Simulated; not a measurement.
## Single-point calculation of Ge3H4

The run: single-point calculation of Ge3H4 (28 atoms in the cell). Method and program: DFT, PBE, plane waves, PAW, no spin polarisation.

The structure derives from an entry of the Crystallography Open Database.

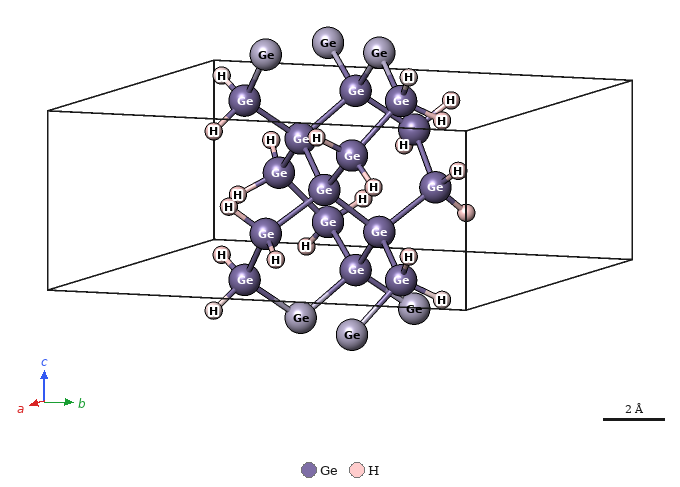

The structure (ball-and-stick view of the cell of the calculation, with the vacuum cut short, seen slightly off an axis; neighbours outside the cell are drawn fainter). An atom can appear more than once, as a periodic image. Near neighbours in the periodic cell (some may lie outside the picture): Ge has 4 Ge at 2.46 to 2.47 Å; Ge has 2 Ge at 2.46 to 2.47 Å and 2 H at 1.55 Å; H has 1 Ge at 1.55 Å.

Input file:
```yaml
crystal:
  lattice:
    - [16.5, 0.0, 0.0]
    - [0.0, 16.8, 0.0]
    - [0.0, 0.0, 5.9306014346]
  atoms:
    - { symbol: Ge, position: [0.5842075058, 0.5, 0.5] }
    - { symbol: Ge, position: [0.3323989022, 0.4093271146, 0.2301827473] }
    - { symbol: Ge, position: [0.6676010978, 0.4093271146, 0.2698172527] }
    - { symbol: Ge, position: [0.5923199177, 0.3353913089, -0.0198159261] }
    - { symbol: Ge, position: [0.5923199177, 0.6646086911, 0.0198159261] }
    - { symbol: Ge, position: [0.3323989022, 0.5906728854, 0.7698172527] }
    - { symbol: Ge, position: [0.6676010978, 0.5906728854, 0.7301827473] }
    - { symbol: Ge, position: [0.4157924942, 0.5, 0.0] }
    - { symbol: Ge, position: [0.5, 0.4172968003, 0.75] }
    - { symbol: Ge, position: [0.4076800823, 0.3353913089, 0.5198159261] }
    - { symbol: Ge, position: [0.4076800823, 0.6646086911, 0.4801840739] }
    - { symbol: Ge, position: [0.5, 0.5827031997, 0.25] }
    - { symbol: H, position: [0.2639829724, 0.4570920288, 0.3460103558] }
    - { symbol: H, position: [0.2910972445, 0.3478320797, 0.0732305399] }
    - { symbol: H, position: [0.7360170276, 0.4570920288, 0.1539896442] }
    - { symbol: H, position: [0.7089027555, 0.3478320797, 0.4267694601] }
    - { symbol: H, position: [0.6549323981, 0.2948251287, 0.8232342613] }
    - { symbol: H, position: [0.5436837606, 0.2681987876, 0.0960104642] }
    - { symbol: H, position: [0.6549323981, 0.7051748713, 0.1767657387] }
    - { symbol: H, position: [0.5436837606, 0.7318012124, 0.9039895358] }
    - { symbol: H, position: [0.2639829724, 0.5429079712, 0.6539896442] }
    - { symbol: H, position: [0.2910972445, 0.6521679203, 0.9267694601] }
    - { symbol: H, position: [0.7360170276, 0.5429079712, 0.8460103558] }
    - { symbol: H, position: [0.7089027555, 0.6521679203, 0.5732305399] }
    - { symbol: H, position: [0.3450676019, 0.2948251287, 0.6767657387] }
    - { symbol: H, position: [0.4563162394, 0.2681987876, 0.4039895358] }
    - { symbol: H, position: [0.3450676019, 0.7051748713, 0.3232342613] }
    - { symbol: H, position: [0.4563162394, 0.7318012124, 0.5960104642] }
  symmetry: { detect: false }
basis:
  ecutwfc: 420
kpoints:
  mp_grid: { grid: [1, 1, 10], shift: [0.0, 0.0, 0.5] }
hamiltonian:
  xc: pbe
scf:
  occupations: { method: gaussian, width: 0.05 }
output:
  forces: true
  eigenvalues: true
  stress: true
```

Run on 4 threads of Intel Xeon @ 2.50GHz (Skylake/Cascade Lake), 32 GiB of memory available, shared host.

Launch command:
```bash
dft run input.yaml --threads 4 --pin off --max-ram 11264MiB --backend cpu --events-out ev --progress --plain --runs-dir out
```

The program's output:
```
Engine: dft, x86_64-unknown-linux-gnu
Pseudopotentials: kind: paw
Pseudopotential: Ge, paw, valence charge 14, recommended cutoff 420 eV (normal), Ge.paw
Pseudopotential: H, paw, valence charge 1, recommended cutoff 420 eV (normal), H.paw
Functional definition: PBE
  parameter kappa = 0.804
  parameter beta = 0.06672455060314922
  exchange = pbe_x(kappa = kappa, mu = beta*pi^2/3)
  correlation = pbe_c(beta = beta)
Crystal: 28 atoms, lattice volume = 1643.963 Å³
Basis set: ecut = 420 eV, 32081 PW (Γ), exchange–correlation on 240×240×80 points (8 copies of the dense FFT grid, shifted against one another)
Bands: 120, of which v1, the nominal top of the filled ones, is band 92 counted from 1 (91 counted from 0)
Symmetry: 1 space group operations
k-points: 5 of 10 (time reversal used)
Non-local potential: Ge, projectors of the file, l = 0: 2, l = 1: 2, l = 2: 3, l = 3: 1
Non-local potential: H, projectors of the file, l = 0: 2, l = 1: 1
PAW form: soft (Blöchl's): semilocal exchange-correlation on the pseudo side does not see the compensation charge
PAW one-centre angular grid: Ge, 590 points (default); XC on 64 Gauss nodes
PAW one-centre angular grid: H, 110 points (default); XC on 64 Gauss nodes
Initial density: superposition of atomic densities (neutral atoms: chi_scale 0, normalization atom), corrected by the library's trained network
Initial wavefunctions: pseudopotential atomic-orbital guess
Functional: x = pbe(κ = 0.804, μ = 0.2195149727645171), c = pbe(β = 0.06672455060314922)
SCF iter   1: F=—  HF=-51790.402294 eV  |F-HF|=—  |Δ(HF+E_count)|=         —  Δρ=7.90e-4  dr2=1.24e-2  ethr=1.77e-3  ⟨swp⟩=7.0  Hψ=2554  notcnv=0  defer=13
preconditioner: auto → Resta (q_TF=auto, 1.894 Å⁻¹)  ε∞=1.6  [insulator: Δε(μ)=3.266 eV  Ē_g=9.276 eV  σ=0.050 eV  W_gap=1.00  n_scr=192 (ndim 8)  ℏωp=7.3 eV  f_vac=0.709  D(μ)=0.00/eV (n_scr^D=0)  ε∞_Penn≈1.6  vacuum switching on, ρ_ref=6.2e-3 e/Å³]
SCF iter   2: F=—  HF=-51790.410701 eV  |F-HF|=—  |Δ(HF+E_count)|=   8.41e-3  Δρ=3.86e-4  dr2=2.67e-3  ethr=6.76e-6  ⟨swp⟩=2.0  Hψ=1083  notcnv=0  defer=100
SCF iter   3: F=—  HF=-51790.416444 eV  |F-HF|=—  |Δ(HF+E_count)|=   5.74e-3  Δρ=1.56e-4  dr2=3.63e-4  ethr=1.45e-6  ⟨swp⟩=2.0  Hψ=948  notcnv=0  defer=30
automatic band count: iteration 3 solves 106 bands in place of 120: the levels show a gap, and the empty bands left out lie too high to hold charge; the band table lists the bands solved (type scf.n_extra_bands for more)
SCF iter   4: F=—  HF=-51790.416406 eV  |F-HF|=—  |Δ(HF+E_count)|=   3.78e-5  Δρ=4.59e-5  dr2=4.11e-5  ethr=1.97e-7  ⟨swp⟩=2.0  Hψ=948  notcnv=0  defer=30
SCF iter   5: F=—  HF=-51790.416587 eV  |F-HF|=—  |Δ(HF+E_count)|=   1.81e-4  Δρ=1.51e-5  dr2=1.70e-5  ethr=2.24e-8  ⟨swp⟩=2.0  Hψ=928  notcnv=0  defer=30
SCF iter   6: F=—  HF=-51790.416584 eV  |F-HF|=—  |Δ(HF+E_count)|=   2.84e-6  Δρ=6.16e-6  dr2=1.08e-6  ethr=9.24e-9  ⟨swp⟩=2.0  Hψ=598  notcnv=0  defer=30
SCF iter   7: F=-51790.416589 eV  HF=-51790.416588 eV  |F-HF|=5.01e-7  |Δ(HF+E_count)|=   4.65e-6  Δρ=1.79e-6  dr2=7.74e-8  ethr=5.43e-11  ⟨swp⟩=11.0  Hψ=2302  notcnv=0
SCF 1 converged in 7 iterations: F = -51790.416589 eV  dr2 = 7.74e-8
  greatest PAW one-centre occupation: 0.998 electrons in one spin orbital (limit 2), on the Ge atom at site 3 (counted from 0), in its partial waves of l = 2
```

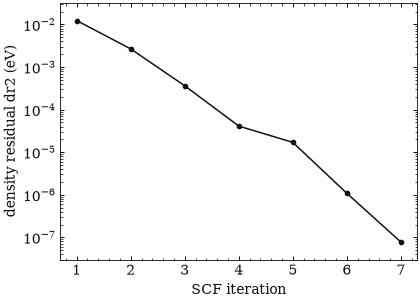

Convergence of the self-consistent field: density residual dr2 against the SCF iteration. The residual falls at every step.

```
SCF converged after 7 iterations
Free energy (F): -51790.416589 eV
Harris-Foulkes:  -51790.416588 eV  (|F-HF|=5.01e-7)
Internal energy: -51790.416589 eV  (E = F + TS)
E sigma→0 (E₀):  -51790.416589 eV
Fermi energy:    -1.880841 eV
--- Per-component energies (eV) ---
  E_band       = -3658.047635
  E_kinetic    = 1541.163881
  E_local      = -104309.417197  (includes V_loc(G=0)·N_el)
  E_nonlocal   = 5058.930695
  E_hartree    = 49394.288196
  E_xc         = -1041.016331
  E_vxc        = -947.944305  (∫ρ·V_xc dr)
  E_paw        = -24259.795104  (= ΣΔE_a)
  E_vpaw       = -3789.377361  (= ΣTr[D̂ρ^β])
  E_aug_tail   = -0.016545  (compensation charges beyond the density's cutoff)
  E_ewald      = 21825.445818
  E_smearing   = -0.000000  (= −TS)
  E_closure    = 0.000000  (closes the sum)
  Σ components = -51790.416589   (vs F -51790.416589, Δ=0.00e0)
--- Forces (eV/Å), atoms counted from 1 ---
  atom   1  Ge    -0.00006368     0.00000089     0.00000343
  atom   2  Ge    -0.01771928     0.00628205    -0.01940638
  atom   3  Ge     0.01771999     0.00628145     0.01940492
  atom   4  Ge    -0.00629153    -0.01769091    -0.01941206
  atom   5  Ge    -0.00629266     0.01768921     0.01941488
  atom   6  Ge    -0.01771281    -0.00628921     0.01942309
  atom   7  Ge     0.01771276    -0.00628896    -0.01942144
  atom   8  Ge     0.00006348     0.00000054    -0.00000381
  atom   9  Ge    -0.00000029     0.00005141    -0.00000175
  atom  10  Ge     0.00629519    -0.01768738     0.01941944
  atom  11  Ge     0.00629643     0.01768629    -0.01942248
  atom  12  Ge    -0.00000001    -0.00005108     0.00000245
  atom  13  H      0.00438760    -0.00365962    -0.00017530
  atom  14  H      0.00117075     0.00494333    -0.00087145
  atom  15  H     -0.00438685    -0.00365635     0.00017290
  atom  16  H     -0.00117164     0.00493810     0.00087363
  atom  17  H     -0.00492765     0.00117326    -0.00086983
  atom  18  H      0.00364469     0.00437214    -0.00016191
  atom  19  H     -0.00493730    -0.00116943     0.00086644
  atom  20  H      0.00364983    -0.00437175     0.00016608
  atom  21  H      0.00439204     0.00366846     0.00017297
  atom  22  H      0.00117313    -0.00493393     0.00086266
  atom  23  H     -0.00439243     0.00366636    -0.00017080
  atom  24  H     -0.00117487    -0.00492940    -0.00086421
  atom  25  H      0.00492301     0.00117492     0.00086519
  atom  26  H     -0.00364973     0.00437508     0.00016048
  atom  27  H      0.00493292    -0.00117061    -0.00086193
  atom  28  H     -0.00365408    -0.00437429    -0.00016503
  max |Σ_I F_I| component: 3.05e-5 eV/Å
--- Stress (GPa, compression-positive) ---
        0.003206       0.000000       0.000001
        0.000000       0.003313       0.000001
        0.000001       0.000001       0.019151
  P = ⅓ Tr σ = 0.0086 GPa (0.086 kbar)
--- Band table (eV; the first three rows and the last of 5) ---
  k-point 0: bands = ["-26.6814", "-26.6754", "-26.6695", "-26.6680", "-26.6435", "-26.6429", "-26.6385", "-26.6337", "-26.6188", "-26.6031", "-26.6011", "-26.5967", "-26.5945", "-26.5600", "-26.5559", "-26.5499", "-26.5497", "-26.5342", "-26.5276", "-26.5178", "-26.5136", "-26.5124", "-26.5094", "-26.5072", "-26.5041", "-26.5011", "-26.4890", "-26.4864", "-26.4852", "-26.4844", "-26.4802", "-26.4783", "-26.4509", "-26.4504", "-26.4496", "-26.4489", "-26.4449", "-26.4398", "-26.4341", "-26.4154", "-26.4153", "-26.4151", "-26.4110", "-26.4081", "-26.4055", "-26.4030", "-26.3936", "-26.3936", "-26.3886", "-26.3850", "-26.3850", "-26.3820", "-26.3761", "-26.3718", "-26.3689", "-26.3684", "-26.3432", "-26.3407", "-26.3404", "-26.3313", "-13.7255", "-12.7996", "-12.7639", "-12.2051", "-11.3090", "-11.2621", "-11.2471", "-10.9514", "-10.4070", "-9.5195", "-9.5034", "-7.5463", "-6.6264", "-6.5230", "-6.5198", "-6.3718", "-6.2632", "-6.1672", "-6.0366", "-5.9083", "-5.5815", "-5.5478", "-5.4393", "-5.4212", "-4.8935", "-4.7804", "-4.7497", "-4.6543", "-4.4576", "-3.6574", "-3.6118", "-3.5162", "-0.1778", "0.1031", "0.1462", "0.2200", "0.2562", "0.5476", "0.5716", "0.8951", "1.1797", "1.1991", "1.2528", "1.5852", "1.6024", "1.6816"]
  k-point 1: bands = ["-26.6812", "-26.6740", "-26.6715", "-26.6669", "-26.6437", "-26.6416", "-26.6381", "-26.6359", "-26.6168", "-26.6053", "-26.6003", "-26.5993", "-26.5919", "-26.5570", "-26.5563", "-26.5519", "-26.5513", "-26.5422", "-26.5256", "-26.5175", "-26.5115", "-26.5115", "-26.5106", "-26.5062", "-26.5039", "-26.4979", "-26.4883", "-26.4863", "-26.4835", "-26.4834", "-26.4829", "-26.4781", "-26.4545", "-26.4490", "-26.4479", "-26.4464", "-26.4463", "-26.4399", "-26.4305", "-26.4171", "-26.4152", "-26.4139", "-26.4112", "-26.4103", "-26.4083", "-26.4014", "-26.3971", "-26.3959", "-26.3864", "-26.3840", "-26.3840", "-26.3839", "-26.3723", "-26.3710", "-26.3692", "-26.3691", "-26.3436", "-26.3407", "-26.3397", "-26.3329", "-13.6623", "-12.7936", "-12.6858", "-12.2356", "-11.6973", "-11.3583", "-11.2033", "-10.6793", "-10.3556", "-9.5519", "-9.4572", "-7.6959", "-6.6930", "-6.6879", "-6.5529", "-6.3182", "-6.1587", "-6.0369", "-6.0125", "-5.9995", "-5.6335", "-5.6078", "-5.3879", "-5.3033", "-4.7857", "-4.7710", "-4.7019", "-4.5040", "-4.4853", "-3.7446", "-3.6087", "-3.5599", "-0.0751", "0.0206", "0.1369", "0.2024", "0.2095", "0.6417", "0.7354", "0.7452", "1.1724", "1.1869", "1.4017", "1.5626", "1.8016", "1.8845"]
  k-point 2: bands = ["-26.6808", "-26.6738", "-26.6715", "-26.6658", "-26.6444", "-26.6398", "-26.6394", "-26.6374", "-26.6130", "-26.6076", "-26.6049", "-26.5975", "-26.5874", "-26.5592", "-26.5570", "-26.5538", "-26.5519", "-26.5488", "-26.5246", "-26.5165", "-26.5133", "-26.5103", "-26.5091", "-26.5065", "-26.5000", "-26.4970", "-26.4905", "-26.4846", "-26.4846", "-26.4823", "-26.4811", "-26.4735", "-26.4581", "-26.4543", "-26.4450", "-26.4450", "-26.4434", "-26.4349", "-26.4288", "-26.4233", "-26.4148", "-26.4143", "-26.4140", "-26.4088", "-26.4081", "-26.4005", "-26.3991", "-26.3989", "-26.3865", "-26.3857", "-26.3843", "-26.3841", "-26.3721", "-26.3687", "-26.3673", "-26.3663", "-26.3437", "-26.3410", "-26.3392", "-26.3358", "-13.5370", "-12.7501", "-12.5714", "-12.2951", "-12.0788", "-11.5268", "-11.1180", "-10.5574", "-10.2630", "-9.6194", "-9.3164", "-7.9237", "-6.8450", "-6.7314", "-6.6979", "-6.2251", "-6.1286", "-6.1276", "-5.9536", "-5.7620", "-5.7332", "-5.6284", "-5.3119", "-5.2877", "-4.6631", "-4.6230", "-4.5498", "-4.5466", "-4.3393", "-3.8519", "-3.6555", "-3.6376", "-0.1789", "-0.0310", "0.0577", "0.2625", "0.3608", "0.6164", "0.9440", "0.9584", "1.1501", "1.1706", "1.6250", "1.6279", "2.0464", "2.0477"]
  k-point 4: bands = ["-26.6792", "-26.6777", "-26.6655", "-26.6643", "-26.6470", "-26.6462", "-26.6367", "-26.6363", "-26.6108", "-26.6106", "-26.6022", "-26.5979", "-26.5746", "-26.5673", "-26.5658", "-26.5650", "-26.5501", "-26.5490", "-26.5192", "-26.5167", "-26.5108", "-26.5098", "-26.5089", "-26.5081", "-26.5001", "-26.4990", "-26.4948", "-26.4919", "-26.4783", "-26.4764", "-26.4655", "-26.4650", "-26.4613", "-26.4583", "-26.4514", "-26.4489", "-26.4338", "-26.4317", "-26.4306", "-26.4298", "-26.4172", "-26.4169", "-26.4116", "-26.4077", "-26.4036", "-26.4014", "-26.3991", "-26.3979", "-26.3905", "-26.3903", "-26.3899", "-26.3893", "-26.3675", "-26.3653", "-26.3620", "-26.3606", "-26.3427", "-26.3422", "-26.3418", "-26.3403", "-13.1117", "-12.8242", "-12.5816", "-12.4783", "-12.1741", "-11.9609", "-10.8529", "-10.7049", "-10.0005", "-9.8561", "-8.7758", "-8.4730", "-7.0237", "-6.9977", "-6.5470", "-6.4204", "-6.1620", "-6.0884", "-5.8922", "-5.7759", "-5.5465", "-5.4680", "-5.3159", "-5.3023", "-4.4459", "-4.4436", "-4.3984", "-4.3075", "-4.0310", "-3.9931", "-3.9419", "-3.8271", "-0.1974", "-0.1401", "-0.1146", "0.0701", "0.7813", "0.9242", "0.9351", "1.1819", "1.4748", "1.6241", "1.7905", "1.9563", "2.0650", "2.1358"]
```

Key numbers:

- outcome: converged
- electrons treated: 184
- free energy: −51790.4166 eV
- Fermi energy: −1.881 eV
- gap on the k-point mesh: 3.27 eV
- largest force (length of the vector): 0.027 eV/Å
- wall time: 25 s (CPU time 97 s)
- peak memory: 3.7 GiB

Notes:

Settings chosen away from the usual ones: crystal.symmetry set to {"detect": false}; kpoints.mp_grid.shift set to [0.0, 0.0, 0.5].
